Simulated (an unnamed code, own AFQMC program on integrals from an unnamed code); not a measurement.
# NbSiH3 (singlet): AFQMC on the coupled-cluster ladder, def2-TZVP

How near does AFQMC come to the top of the ladder for NbSiH3 (singlet)?

Method: def2-TZVP, frozen cores; program: unnamed code, Gaussian basis, and an in-house AFQMC program on its integrals; all values are calculated.

Plan: CCSD(T) on RHF; CCSDT(Q) on RHF; PBE (unrestricted); CCSD(T) on RHF; CCSD(T) on RHF; r2SCAN (unrestricted); PBE0 (unrestricted); B3LYP (unrestricted); wB97M-V (unrestricted); B2PLYP (unrestricted); Phaseless AFQMC, CISD trial on RHF; Phaseless AFQMC, single-determinant trial on RHF; UHF; CCSD(T) on UHF; CCSDT(Q) on UHF; Phaseless AFQMC, CISD trial on UHF; Phaseless AFQMC, single-determinant trial on UHF.

2 further runs of the same task are left out: 2 that didn't finish.

### Step 1. What is computed

The geometry is a PBE0/def2-TZVP stationary point (not a proven minimum). No spin-orbit coupling is included. Elements past krypton take def2 core potentials.

5 atoms, charge 0, spin multiplicity 1.

Atoms are counted from 1 here; the program's logs count them from 0.

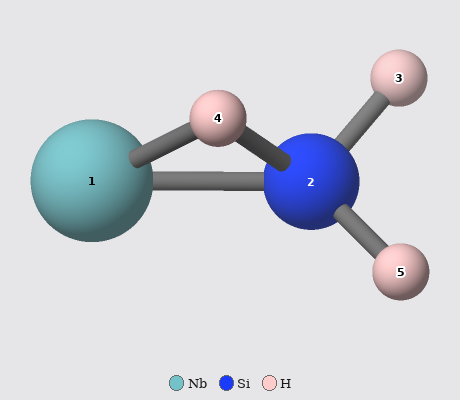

The geometry (niobium teal, silicon blue, hydrogen pink); atoms are numbered from 1 in the order of the file.

Geometry (Å):

```xyz
5

Nb    0.0002    0.0000    0.5859
Si   -0.0530    0.0000   -1.7211
H     0.0727    1.1728   -2.6551
H     1.3109    0.0000   -0.7424
H     0.0727   -1.1728   -2.6551
```

### Step 2. CCSD(T) on RHF

Contents of in.yaml:

```yaml
crystal:
  periodic: [false, false, false]
  atoms:
    - {symbol: Nb, position_ang: [0.000229, 0.000000, 0.585940]}
    - {symbol: Si, position_ang: [-0.053026, 0.000000, -1.721062]}
    - {symbol: H, position_ang: [0.072734, 1.172846, -2.655088]}
    - {symbol: H, position_ang: [1.310941, 0.000000, -0.742448]}
    - {symbol: H, position_ang: [0.072734, -1.172846, -2.655088]}
basis:
  gaussian: {orbitals: def2-TZVP}
magnetization: {spin_polarized: false}
correlation: {method: ccsd_t, electrons: outside_noble_gas, hamiltonian_folder: ham}
```

On the command line:

```console
dft run in.yaml --threads 1 --pin off --events-out ev --progress --plain --max-ram 24576MiB --backend cuda --devices 0, --max-vram 18GiB
```

The program printed, cut to the lines that bear on the results:

```text
Functional definition: HF
  name "HF"
  cite "Fock, Z. Phys. 61, 126 (1930) doi:10.1007/BF01340294"
  parent pbe
[...]
723 factors; integrals over basis functions are off by at most 8.1e-4 eV
[...]
mean field -9439.21378928 eV, -346.8847086270 hartree, gradient 2.6e-6 eV, S^2 0.000000; 21 other end points of the search recorded, 0 dependent functions left out; unrestricted orbitals would lower it
[...]
determinant -9439.21378928 eV, -346.8847086270 hartree, with singles and doubles -9446.93378461 eV, -347.1684132226 hartree
determinant -9438.80067916 eV, -346.8695271103 hartree, with singles and doubles -9446.32020003 eV, -347.1458644053 hartree
[...]
determinant -9436.21148356 eV, -346.7743759270 hartree, with singles and doubles -9444.40301825 eV, -347.0754092745 hartree
unrestricted determinant -9440.35172889 eV, -346.9265271364 hartree, S^2 1.7894
9 core orbitals not correlated: weight in the atoms' cores, before any rotation towards them, 0.998 or more for the frozen orbitals, at most 0.001 for the correlated occupied ones
reference -9439.21378928 eV, -346.8847086270 hartree; 6, 6 occupied and 80, 80 virtual orbitals, 723 factors
second order -6.61037206 eV of doubles, -0.00000000 eV of singles
cycle   1  -7.61836014 eV  change   -3.1e-1 eV  update   3.1e-2
[...]
cycle  22  -7.67408739 eV  change   -7.6e-6 eV  update   1.1e-5
perturbative correction -0.48794392 eV, -0.0179316082 hartree
Total energy: -9447.37582059 eV, -347.1846577453 hartree
```

Wall time 9.5 s (1 × NVIDIA H100 80GB HBM3 with 1 thread of AMD EPYC 7R13 (Zen 3), shared host); peak host memory 0.8 GiB.

From the report: correlation -8.1620 eV; T1 0.074; largest double amplitude 0.13.

This run also writes the integrals to the folder ham.

### Step 3. CCSDT(Q) on RHF

in.yaml: that of step 2 with these lines changed.

```diff
@@ -11,2 +11,2 @@
 magnetization: {spin_polarized: false}
-correlation: {method: ccsd_t, electrons: outside_noble_gas, hamiltonian_folder: ham}
+correlation: {method: ccsdt_q, electrons: outside_noble_gas}
```

Same command.

The program printed, cut to the lines that bear on the results:

```text
Functional definition: HF
  name "HF"
  cite "Fock, Z. Phys. 61, 126 (1930) doi:10.1007/BF01340294"
  parent pbe
[...]
1415 factors; integrals over basis functions are off by at most 2.4e-7 eV
[...]
mean field -9439.21380341 eV, -346.8847091463 hartree, gradient 2.6e-6 eV, S^2 0.000000; 21 other end points of the search recorded, 0 dependent functions left out; unrestricted orbitals would lower it
[...]
reference -9439.21380341 eV, -346.8847091463 hartree; 6, 6 occupied and 80, 80 virtual orbitals, 1415 factors
second order -6.61040714 eV of doubles, -0.00000000 eV of singles
cycle   1  -7.11025538 eV  change   -5.0e-1 eV  update   1.3e-1
[...]
cycle  51  -8.25171167 eV  change   -3.2e-7 eV  update   4.8e-7
perturbative correction -0.08063415 eV, -0.0029632503 hartree
Total energy: -9447.54614923 eV, -347.1909172074 hartree
```

Run time: 13 s. Hardware: 1 × NVIDIA H100 80GB HBM3 with 1 thread of AMD EPYC 7R13 (Zen 3), shared host; peak host memory 0.83 GiB.

From the report: correlation -8.3323 eV; T1 0.091; largest double amplitude 0.20.

### Step 4. PBE (unrestricted)

in.yaml: that of step 3 with these lines changed.

```diff
@@ -10,3 +10,4 @@
   gaussian: {orbitals: def2-TZVP}
-magnetization: {spin_polarized: false}
-correlation: {method: ccsdt_q, electrons: outside_noble_gas}
+magnetization: {spin_polarized: true, initial_magnetization: 0}
+hamiltonian: {xc: {name: PBE}}
+output: {orbitals: {seedname: orbitals}}
```

On the command line:

```console
dft run in.yaml --threads 1 --pin off --events-out ev --progress --plain --max-ram 8192MiB --backend cpu
```

The program printed, cut to the lines that bear on the results:

```text
Functional definition: PBE
  name "PBE"
  cite "Perdew, Burke & Ernzerhof, Phys. Rev. Lett. 77, 3865 (1996) doi:10.1103/PhysRevLett.77.3865"
  parent pbe
[...]
702 factors; their error is unknown
[...]
mean field -9469.09108513 eV, -347.9826789980 hartree, gradient 7.8e-6 eV, S^2 1.661161; 0 other end points of the search recorded, 0 dependent functions left out
reference -9469.09112846 eV, -347.9826805903 hartree; 15, 15 occupied and 80, 80 virtual orbitals, 702 factors
Total energy: -9469.09112846 eV, -347.9826805903 hartree
```

It took 28 s on 1 thread of AMD EPYC 7R13 (Zen 3), shared host; peak memory 0.73 GiB.

From the report: ⟨S²⟩ of the determinant 1.661 (pure singlet: 0.00). The determinant is far from a pure spin state, so its energy mixes those of several spin states (harmless only where they are near-degenerate, as at dissociation).

### Step 5. CCSD(T) on RHF

in.yaml: that of step 4 with these lines changed.

```diff
@@ -9,5 +9,4 @@
 basis:
-  gaussian: {orbitals: def2-TZVP}
-magnetization: {spin_polarized: true, initial_magnetization: 0}
-hamiltonian: {xc: {name: PBE}}
-output: {orbitals: {seedname: orbitals}}
+  gaussian: {orbitals: def2-TZVPP}
+magnetization: {spin_polarized: false}
+correlation: {method: ccsd_t, electrons: outside_noble_gas}
```

On the command line:

```console
dft run in.yaml --threads 1 --pin off --events-out ev --progress --plain --max-ram 24576MiB --backend cuda --devices 0, --max-vram 18GiB
```

The program printed, cut to the lines that bear on the results:

```text
Functional definition: HF
  name "HF"
  cite "Fock, Z. Phys. 61, 126 (1930) doi:10.1007/BF01340294"
  parent pbe
[...]
843 factors; integrals over basis functions are off by at most 1.4e-3 eV
[...]
mean field -9439.26413082 eV, -346.8865586447 hartree, gradient 1.9e-6 eV, S^2 0.000000; 20 other end points of the search recorded, 0 dependent functions left out; unrestricted orbitals would lower it
[...]
reference -9439.26413082 eV, -346.8865586447 hartree; 6, 6 occupied and 125, 125 virtual orbitals, 843 factors
second order -7.35896840 eV of doubles, -0.00000000 eV of singles
cycle   1  -8.22019448 eV  change   -4.9e-1 eV  update   3.3e-2
[...]
cycle  22  -8.27612165 eV  change   -5.6e-6 eV  update   1.1e-5
perturbative correction -0.55555487 eV, -0.0204162649 hartree
Total energy: -9448.09580734 eV, -347.2111167704 hartree
```

Wall time 9 s (1 × NVIDIA H100 80GB HBM3 with 1 thread of AMD EPYC 7R13 (Zen 3), shared host); peak host memory 0.83 GiB.

From the report: correlation -8.8317 eV; T1 0.068; largest double amplitude 0.11.

### Step 6. CCSD(T) on RHF

in.yaml: that of step 5 with these lines changed.

```diff
@@ -9,3 +9,3 @@
 basis:
-  gaussian: {orbitals: def2-TZVPP}
+  gaussian: {orbitals: "def2-QZVPP.json"}
 magnetization: {spin_polarized: false}
```

Launched as before.

The program printed, cut to the lines that bear on the results:

```text
Functional definition: HF
  name "HF"
  cite "Fock, Z. Phys. 61, 126 (1930) doi:10.1007/BF01340294"
  parent pbe
[...]
1470 factors; integrals over basis functions are off by at most 8.9e-4 eV
[...]
mean field -9439.55964107 eV, -346.8974184461 hartree, gradient 5.6e-6 eV, S^2 0.000000; 20 other end points of the search recorded, 0 dependent functions left out; unrestricted orbitals would lower it
[...]
reference -9439.55964107 eV, -346.8974184461 hartree; 6, 6 occupied and 226, 226 virtual orbitals, 1470 factors
second order -7.79756418 eV of doubles, -0.00000000 eV of singles
cycle   1  -8.53397609 eV  change   -5.9e-1 eV  update   3.6e-2
[...]
cycle  22  -8.60200177 eV  change   -9.5e-6 eV  update   1.3e-5
perturbative correction -0.60018704 eV, -0.0220564668 hartree
Total energy: -9448.76182988 eV, -347.2355926474 hartree
```

Wall time 18 s (1 × NVIDIA H100 80GB HBM3 with 1 thread of AMD EPYC 7R13 (Zen 3), shared host); peak host memory 1.1 GiB.

From the report: correlation -9.2022 eV; T1 0.067; largest double amplitude 0.10.

### Step 7. r2SCAN (unrestricted)

in.yaml: that of step 6 with these lines changed.

```diff
@@ -9,4 +9,4 @@
 basis:
-  gaussian: {orbitals: "def2-QZVPP.json"}
-magnetization: {spin_polarized: false}
-correlation: {method: ccsd_t, electrons: outside_noble_gas}
+  gaussian: {orbitals: def2-TZVP}
+magnetization: {spin_polarized: true, initial_magnetization: 0}
+hamiltonian: {xc: {name: r2SCAN}}
```

On the command line:

```console
dft run in.yaml --threads 1 --pin off --events-out ev --progress --plain --max-ram 8192MiB --backend cpu
```

The program printed, cut to the lines that bear on the results:

```text
Functional definition: r2SCAN
  name "r2SCAN"
  cite "Furness, Kaplan, Ning, Perdew & Sun, J. Phys. Chem. Lett. 11, 8208 (2020) doi:10.1021/acs.jpclett.0c02405"
  cite "Furness, Kaplan, Ning, Perdew & Sun, J. Phys. Chem. Lett. 11, 9248 (2020) doi:10.1021/acs.jpclett.0c03077"
  parent r2scan
[...]
702 factors; their error is unknown
[...]
mean field -9472.78487026 eV, -348.1184230979 hartree, gradient 9.6e-6 eV, S^2 1.781548; 27 other end points of the search recorded, 0 dependent functions left out
reference -9472.78489513 eV, -348.1184240120 hartree; 15, 15 occupied and 80, 80 virtual orbitals, 702 factors
Total energy: -9472.78489513 eV, -348.1184240120 hartree
```

Wall time 1.9 min (1 thread of AMD EPYC 7R13 (Zen 3), shared host); peak memory 0.73 GiB.

From the report: ⟨S²⟩ of the determinant 1.782 (pure singlet: 0.00). The determinant is far from a pure spin state, so its energy mixes those of several spin states (harmless only where they are near-degenerate, as at dissociation).

### Step 8. PBE0 (unrestricted)

in.yaml: that of step 7 with these lines changed.

```diff
@@ -11,2 +11,3 @@
 magnetization: {spin_polarized: true, initial_magnetization: 0}
-hamiltonian: {xc: {name: r2SCAN}}
+hamiltonian: {xc: {name: PBE0}}
+output: {orbitals: {seedname: orbitals}}
```

The command is unchanged.

The program printed, cut to the lines that bear on the results:

```text
Functional definition: PBE0
  name "PBE0"
  cite "Adamo & Barone, J. Chem. Phys. 110, 6158 (1999) doi:10.1063/1.478522"
  cite "Perdew, Burke & Ernzerhof, Phys. Rev. Lett. 77, 3865 (1996) doi:10.1103/PhysRevLett.77.3865"
  parent pbe
[...]
771 factors; their error is unknown
[...]
mean field -9469.04509605 eV, -347.9809889304 hartree, gradient 8.9e-6 eV, S^2 1.685536; 12 other end points of the search recorded, 0 dependent functions left out
reference -9469.04512856 eV, -347.9809901251 hartree; 15, 15 occupied and 80, 80 virtual orbitals, 771 factors
Total energy: -9469.04512856 eV, -347.9809901251 hartree
```

It took 27 s on 1 thread of AMD EPYC 7R13 (Zen 3), shared host; peak memory 1.6 GiB.

From the report: ⟨S²⟩ of the determinant 1.686 (pure singlet: 0.00). The determinant is far from a pure spin state, so its energy mixes those of several spin states (harmless only where they are near-degenerate, as at dissociation).

### Step 9. B3LYP (unrestricted)

in.yaml: that of step 8 with these lines changed.

```diff
@@ -11,3 +11,2 @@
 magnetization: {spin_polarized: true, initial_magnetization: 0}
-hamiltonian: {xc: {name: PBE0}}
-output: {orbitals: {seedname: orbitals}}
+hamiltonian: {xc: {name: B3LYP}}
```

Launched as before.

The program printed, cut to the lines that bear on the results:

```text
Functional definition: B3LYP
  name "B3LYP"
  cite "Stephens, Devlin, Chabalowski & Frisch, J. Phys. Chem. 98, 11623 (1994) doi:10.1021/j100096a001"
  cite "Becke, Phys. Rev. A 38, 3098 (1988) doi:10.1103/PhysRevA.38.3098"
  cite "Lee, Yang & Parr, Phys. Rev. B 37, 785 (1988) doi:10.1103/PhysRevB.37.785"
  cite "Vosko, Wilk & Nusair, Can. J. Phys. 58, 1200 (1980) doi:10.1139/p80-159"
[...]
764 factors; their error is unknown
[...]
mean field -9473.95888045 eV, -348.1615671766 hartree, gradient 6.7e-6 eV, S^2 1.609658; 17 other end points of the search recorded, 0 dependent functions left out
reference -9473.95910961 eV, -348.1615755982 hartree; 15, 15 occupied and 80, 80 virtual orbitals, 764 factors
Total energy: -9473.95910961 eV, -348.1615755982 hartree
```

It took 54 s on 1 thread of AMD EPYC 7R13 (Zen 3), shared host; peak memory 1.6 GiB.

From the report: ⟨S²⟩ of the determinant 1.610 (pure singlet: 0.00). The determinant is far from a pure spin state, so its energy mixes those of several spin states (harmless only where they are near-degenerate, as at dissociation).

### Step 10. wB97M-V (unrestricted)

in.yaml: that of step 9 with these lines changed.

```diff
@@ -11,2 +11,3 @@
 magnetization: {spin_polarized: true, initial_magnetization: 0}
-hamiltonian: {xc: {name: B3LYP}}
+hamiltonian: {xc: {name: wB97M-V}}
+output: {orbitals: {seedname: orbitals}}
```

The command is unchanged.

The program printed, cut to the lines that bear on the results:

```text
Functional definition: wB97M-V
  name "wB97M-V"
  cite "Mardirossian & Head-Gordon, J. Chem. Phys. 144, 214110 (2016) doi:10.1063/1.4952647"
  cite "Becke, J. Chem. Phys. 107, 8554 (1997) doi:10.1063/1.475007"
  cite "Vydrov & Van Voorhis, J. Chem. Phys. 133, 244103 (2010) doi:10.1063/1.3521275"
  # Of w^i u^j: cxij and so on, Table III.
[...]
  gx(w, u) = 1 - cx + cx01*u + cx10*w
[...]
      + integral(e_c_pw_mod_opposite_spin*gos(b97_w_opposite, b97_u_opposite)) + vv10(b, c)
726 factors; their error is unknown
204 factors; integrals over basis functions are off by at most 3.0e-5 eV
[...]
mean field -9469.23545358 eV, -347.9879844408 hartree, gradient 9.0e-6 eV, S^2 1.379212; 12 other end points of the search recorded, 0 dependent functions left out
reference -9469.23550388 eV, -347.9879862893 hartree; 15, 15 occupied and 80, 80 virtual orbitals, 726 factors
Total energy: -9469.23550388 eV, -347.9879862893 hartree
```

Run time: 2.3 min. Hardware: 1 thread of AMD EPYC 7R13 (Zen 3), shared host; peak memory 1.6 GiB.

From the report: ⟨S²⟩ of the determinant 1.379 (pure singlet: 0.00). The determinant is far from a pure spin state, so its energy mixes those of several spin states (harmless only where they are near-degenerate, as at dissociation).

### Step 11. B2PLYP (unrestricted)

in.yaml: that of step 10 with these lines changed.

```diff
@@ -11,3 +11,3 @@
 magnetization: {spin_polarized: true, initial_magnetization: 0}
-hamiltonian: {xc: {name: wB97M-V}}
-output: {orbitals: {seedname: orbitals}}
+hamiltonian: {xc: {name: B2PLYP}}
+correlation: {electrons: outside_noble_gas}
```

Launched as before.

The program printed, cut to the lines that bear on the results:

```text
Functional definition: B2PLYP
  name "B2PLYP"
  cite "Grimme, J. Chem. Phys. 124, 034108 (2006) doi:10.1063/1.2148954"
  cite "Becke, Phys. Rev. A 38, 3098 (1988) doi:10.1103/PhysRevA.38.3098"
  cite "Lee, Yang & Parr, Phys. Rev. B 37, 785 (1988) doi:10.1103/PhysRevB.37.785"
[...]
723 factors; integrals over basis functions are off by at most 8.1e-4 eV
[...]
mean field -9462.16421019 eV, -347.7281210394 hartree, gradient 2.3e-6 eV, S^2 1.674932; 15 other end points of the search recorded, 0 dependent functions left out
9 core orbitals not correlated: weight in the atoms' cores, before any rotation towards them, 0.999 or more for the frozen orbitals, at most 0.001 for the correlated occupied ones
reference -9462.16435409 eV, -347.7281263273 hartree; 6, 6 occupied and 80, 80 virtual orbitals, 723 factors
second order -8.00217562 eV of doubles, -0.00000000 eV of singles
Total energy: -9464.32494150 eV, -347.8075264504 hartree
```

Wall time 58 s (1 thread of AMD EPYC 7R13 (Zen 3), shared host); peak memory 1.6 GiB.

From the report: ⟨S²⟩ of the determinant 1.675 (pure singlet: 0.00). The determinant is far from a pure spin state, so its energy mixes those of several spin states (harmless only where they are near-degenerate, as at dissociation).

### Step 12. Phaseless AFQMC, CISD trial on RHF

It reads the integrals that the CCSD(T) run on this determinant wrote.

On the command line:

```console
afqmc ham --method phaseless --trial cisd --walkers 3500 --populations 20 --least-time 60 --time-step 0.005 --steps-per-block 50 --equilibration-blocks 40 --max-blocks 4000 --target-error 0.00021 --factor-cut 1e-05 --seed 6866 --release-times 0.24,0.6,1.2,2,3,4.2 --release-step 0.04 --release-every 3 --taylor-order 6
```

The program printed:

```text
orbitals 86  electrons 6 6  factors 667 of 723
reference energy -346.88470863 Eh
CCSD correlation -0.28201776 Eh in 27 cycles, weight of the determinant in the CISD state 0.7157
energy of the start -347.166727 Eh
 block  time / (1/Eh)  mean weight  energy / Eh
     1     0.250  0.9998  -347.161148
     2     0.500  1.0002  -347.162838
     3     0.750  1.0000  -347.165931
     4     1.000  0.9999  -347.168910
     5     1.250  1.0000  -347.171341
     6     1.500  1.0002  -347.173092
     7     1.750  1.0001  -347.175134
     8     2.000  0.9999  -347.176315
     9     2.250  1.0002  -347.178178
    10     2.500  1.0000  -347.178504
    13     3.250  0.9999  -347.179481
    19     4.750  1.0000  -347.181343
    25     6.250  1.0001  -347.182454
    31     7.750  1.0001  -347.184534
    37     9.250  0.9998  -347.185168
    43    10.750  1.0000  -347.185072
    49    12.250  0.9999  -347.185720
    55    13.750  1.0001  -347.185682
    61    15.250  1.0001  -347.185360
    67    16.750  0.9999  -347.186867
    73    18.250  1.0000  -347.186753
    79    19.750  0.9999  -347.185932
    85    21.250  1.0000  -347.189100
    91    22.750  0.9998  -347.184348
    97    24.250  1.0004  -347.186692
   103    25.750  1.0005  -347.183990
   109    27.250  1.0002  -347.186300
   115    28.750  0.9999  -347.186265
   121    30.250  1.0005  -347.186234
   127    31.750  1.0003  -347.187873
   133    33.250  0.9998  -347.187721
   139    34.750  1.0004  -347.186812
   145    36.250  1.0004  -347.186427
   151    37.750  0.9997  -347.186221
   157    39.250  0.9996  -347.187016
   163    40.750  1.0002  -347.184510
   169    42.250  1.0002  -347.184869
   175    43.750  0.9998  -347.186956
   181    45.250  0.9996  -347.187198
   187    46.750  0.9998  -347.185007
   193    48.250  1.0003  -347.188827
   199    49.750  1.0000  -347.186254
   205    51.250  1.0001  -347.187405
   211    52.750  0.9999  -347.186206
   217    54.250  1.0000  -347.186243
   223    55.750  1.0002  -347.184939
   229    57.250  1.0002  -347.185903
   235    58.750  1.0001  -347.185265
   241    60.250  1.0003  -347.187422
error from the spread of 20 populations
released: time / (1/Eh)  energy / Eh  error  mean overlap
  0.24  -347.186798  0.000243  1.0007
  0.60  -347.187518  0.000225  0.9986
  1.20  -347.188266  0.000305  0.9947
  2.00  -347.189032  0.000535  0.9907
  3.00  -347.189423  0.000572  0.9788
  4.20  -347.190786  0.001038  0.9660
energy -347.186181 +/- 0.000259 Eh
```

Hardware: 1 × NVIDIA H100 80GB HBM3 with 2 threads of AMD EPYC 7R13 (Zen 3), shared host.

Energy -9447.4173 ± 0.0070 eV. Caveats: constraint bias not in the error.

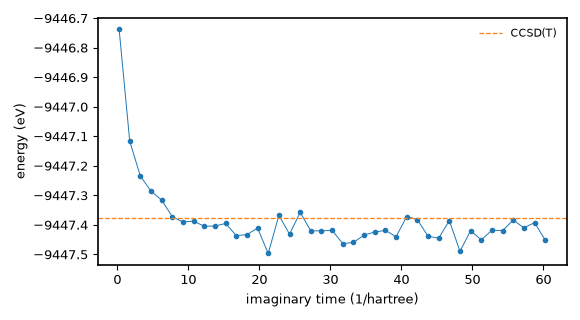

Block energies along the walk.

[end of part 1 of 2]
